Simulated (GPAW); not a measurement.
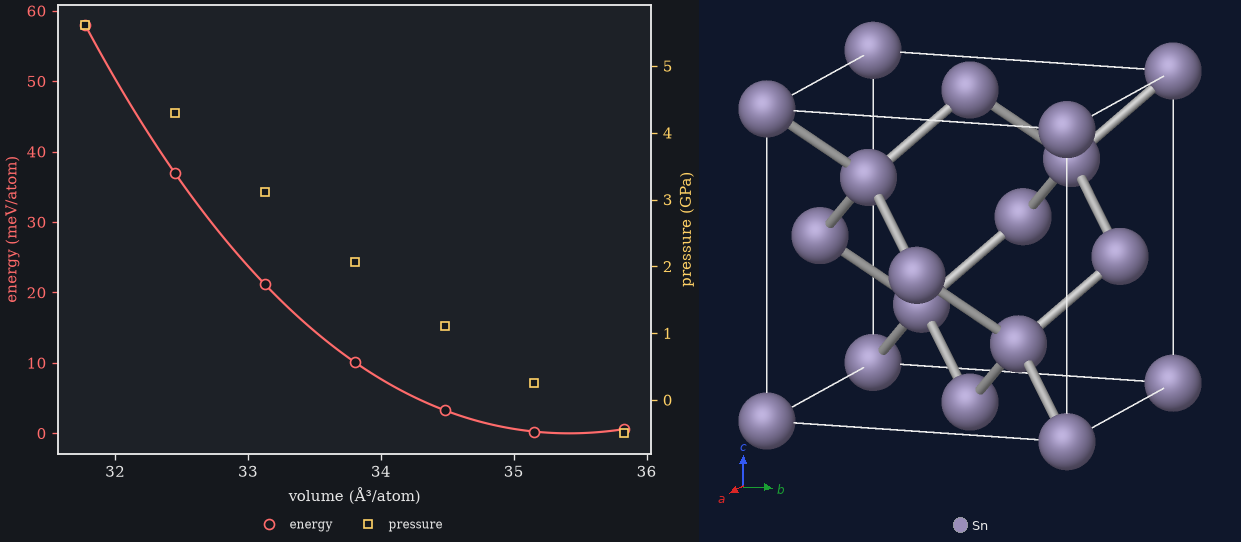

The figure shows the energy and pressure against volume for Sn, space group Fd-3m (No. 227). The conventional cell is drawn beside the plot.

Starting cell:
```cif
data_structure
_symmetry_space_group_name_H-M 'P 1'
_symmetry_Int_Tables_number 1
_cell_length_a 4.5726
_cell_length_b 4.5726
_cell_length_c 4.5726
_cell_angle_alpha 60.000
_cell_angle_beta 60.000
_cell_angle_gamma 60.000
_cell_volume 67.61
loop_
_atom_site_label
_atom_site_type_symbol
_atom_site_fract_x
_atom_site_fract_y
_atom_site_fract_z
_atom_site_occupancy
Sn1 Sn 0.75000 0.75000 0.75000 1
Sn2 Sn 0.50000 0.50000 0.50000 1
```

Computed with GPAW 26.7.0: PAW DFT in plane waves, on a grid or in atomic orbitals, no spin polarisation; energies at scaled volumes of the given cell, shape and fractions fixed, counted from the fit's minimum, third-order Birch-Murnaghan fit. Level: mBEEF.

k mesh 6×6×6; occupations Fermi–Dirac; smearing width 0.05 eV; potentials GPAW PAW data sets (gpaw data 1.2.1); wave cutoff 600 eV; program settings basis pw.

Give the fitted equation-of-state parameters.

A third-order Birch–Murnaghan fit gives V0 = 35.42 Å³/atom, B0 = 40.3 GPa and B′ = 4.7.

How does the pressure vary with volume?

It falls from 5.61 GPa at volume 31.77 Å³/atom to −0.50 GPa at 35.83 Å³/atom, and changes sign near 35.39 Å³/atom.

Note: the fit and the printed pressures don't fully agree, or the minimum lies near the end of the range.

Time and hardware: the mBEEF equation of state behind this (2 atoms in its input) took 7.1 min of wall time on one thread of Intel Xeon Platinum 8488C (Sapphire Rapids). The host was shared with other jobs.
